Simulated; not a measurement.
# Thermal conductivity of CdS

Greenockite (CdS) in the hexagonal space group P6₃mc; a = 4.074 Å and c = 6.638 Å. LDA force constants from the program, at the computed lattice constants; third-order terms from a 3 × 3 × 2 supercell, between atoms up to 4.9 Å apart, 15 × 15 × 7 phonon wavevectors.

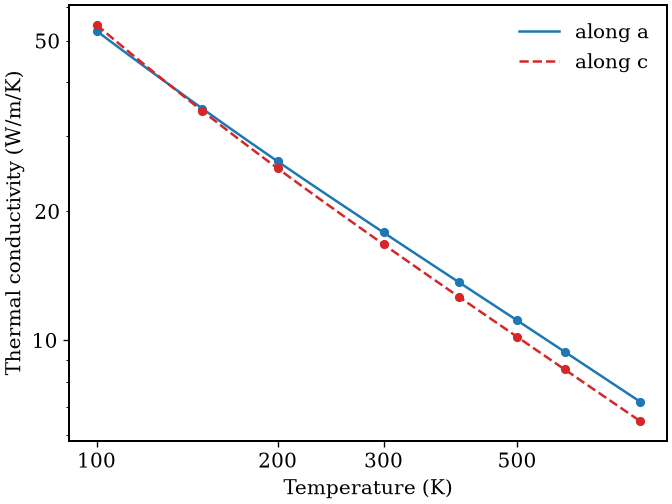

At 300 K the lattice conducts 18 W/m/K along a and 17 W/m/K along c. From 300 K up the conductivity along a falls as T to the power −0.93, close to the 1/T that scattering between three phonons gives. Three-phonon scattering and scattering by natural isotopes are included, solved beyond the relaxation-time approximation. Four-phonon processes, which would lower the values, aren't included, nor are surfaces and defects, which limit real samples at low temperature.

Measured cost: 5.8 min on 1 × NVIDIA GB200 with 18 threads of Arm Neoverse V2, shared host (finite-displacement phonons and thermal conductivity, LDA, CdS, 4 atoms in the unit cell, k-mesh 6×6×4, cutoff 420 eV, supercell 3×3×2, third-order supercell 3×3×2, dense mesh 15×15×7).
